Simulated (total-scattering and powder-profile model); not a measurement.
# Ripples and resolution in the pair distribution function of EuZnGe

EuZnGe in the hexagonal space group P6̄m2, with a = 4.296 Å and c = 4.463 Å (computed by DFT). G(r) was computed from the structure for neutrons, with the data cut at Q = 12 and 30 Å⁻¹.

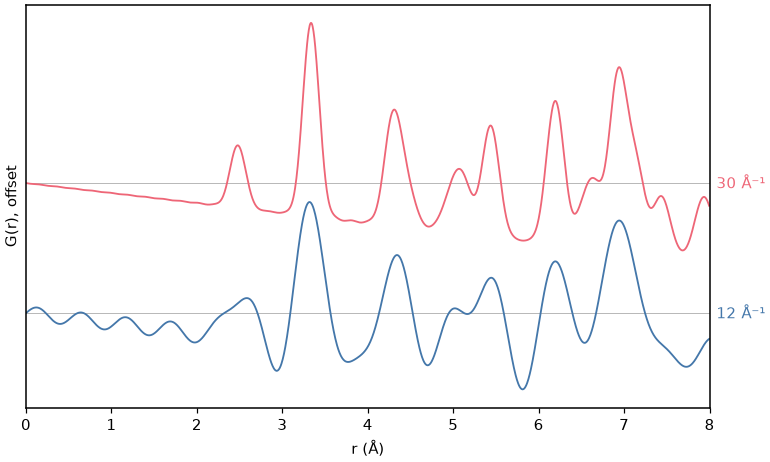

Two distances can be told apart only if they differ by about π/Q_max, which is 0.26 Å at 12 Å⁻¹ and 0.10 Å at 30 Å⁻¹. Thermal motion sets another limit: the pairs at the first distance alone give a peak about 0.21 Å wide, however far the data go. The cut also leaves ripples around every peak, with a period of about 2π/Q_max, 0.52 Å in the lowest curve. They are no distances, though they look like small peaks. Whether EuZnGe takes this structure at room conditions isn't tested here.
